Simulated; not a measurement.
Single-point calculation of CH₆AlN

CH₆AlN, computed with RKS B97M-V/def2-TZVPP.

The geometry comes from this level: PBE0-D4/def2-TZVP.

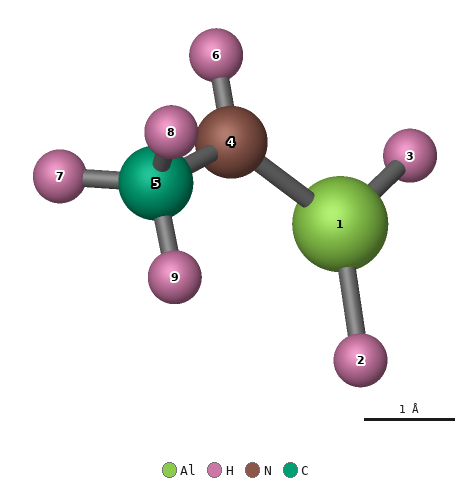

Fig. 1: The structure (ball-and-stick view, seen at a tilt; atoms are numbered from 1 in the order of the input). Sticks mark near contacts. Bond lengths as drawn: Al–H 1.58 Å, Al–N 1.77 Å, C–H 1.09 to 1.10 Å, C–N 1.45 Å and H–N 1.01 Å.

## The input
```yaml
crystal:
  periodic: [false, false, false]
  atoms:
    - {symbol: Al, position_ang: [-1.030887, -1.026662, -0.142760]}
    - {symbol: H, position_ang: [-0.173485, -2.045079, -1.001775]}
    - {symbol: H, position_ang: [-2.182895, -1.432790, 0.865490]}
    - {symbol: N, position_ang: [-0.674234, 0.695153, -0.323652]}
    - {symbol: C, position_ang: [0.316824, 1.326652, -1.167944]}
    - {symbol: H, position_ang: [-1.202013, 1.371043, 0.209273]}
    - {symbol: H, position_ang: [1.052899, 1.898916, -0.590845]}
    - {symbol: H, position_ang: [-0.132328, 2.007102, -1.901148]}
    - {symbol: H, position_ang: [0.865606, 0.565039, -1.727243]}
basis:
  gaussian: {orbitals: def2-TZVPP}
hamiltonian: {xc: {name: B97M-V}}
```

Run as:
```bash
dft run in.yaml --threads 4 --pin off --events-out ev --progress --plain --max-ram 9574MiB
```

## The program's output
```
Functional definition: B97M-V
  name "B97M-V"
  cite "Mardirossian & Head-Gordon, J. Chem. Phys. 142, 074111 (2015) doi:10.1063/1.4907719"
  cite "Becke, J. Chem. Phys. 107, 8554 (1997) doi:10.1063/1.475007"
  cite "Vydrov & Van Voorhis, J. Chem. Phys. 133, 244103 (2010) doi:10.1063/1.3521275"
  # Of w^i u^j: cxij and so on, Table III.
  parameter cx00 = 1.000
  parameter cx01 = 1.308
  parameter cx02 = 1.901
  parameter cx10 = 0.416
  parameter cx11 = 3.070
  parameter css00 = 1.000
  parameter css02 = -1.855
  parameter css10 = -5.668
  parameter css32 = -20.497
  parameter css42 = -20.364
  parameter cos00 = 1.000
  parameter cos01 = 1.573
  parameter cos03 = -6.298
  parameter cos10 = 2.535
  parameter cos32 = -6.427
  parameter b = 6.0
  parameter c = 0.01
  gx(w, u) = cx00 + cx01*u + cx02*u^2 + (cx10 + cx11*u)*w
  gss(w, u) = css00 + css02*u^2 + css10*w + (css32*w^3 + css42*w^4)*u^2
  gos(w, u) = cos00 + cos01*u + cos03*u^3 + cos10*w + cos32*w^3*u^2
  exchange = spin_sum(e_x_unif_s*gx(b97_w, b97_u_x))
  correlation = spin_sum(e_c_pw_mod_same_spin*gss(b97_w, b97_u_same))
      + integral(e_c_pw_mod_opposite_spin*gos(b97_w_opposite, b97_u_opposite)) + vv10(b, c)
958 factors; their error is unknown
mean field evaluation 1: about -9211.8658 eV, gradient 6.7e1 eV
mean field evaluation 2: about -9167.2425 eV, gradient 1.3e2 eV
mean field evaluation 4: about -9221.5139 eV, gradient 9.9e0 eV
mean field evaluation 8: about -9221.7307 eV, gradient 3.5e-1 eV
mean field evaluation 16: about -9221.7136 eV, gradient 2.5e-4 eV
mean field -9221.71355258 eV, -338.8917223553 hartree, gradient 3.9e-5 eV, S^2 0.000000; 0 other end points of the search recorded, 0 dependent functions left out
reference -9221.71361813 eV, -338.8917247642 hartree; 16, 16 occupied and 172, 172 virtual orbitals, 958 factors
Total energy: -9221.71361813 eV, -338.8917247642 hartree
```

## Key numbers

- outcome: converged
- total energy: −9221.7136 eV
- SCF solution under orbital rotations: stable
- hardware: 4 threads of Arm Neoverse V1, 23 GiB of memory available, shared host
- wall time: 4.4 s (CPU time 16 s)
- peak memory: 0.59 GiB
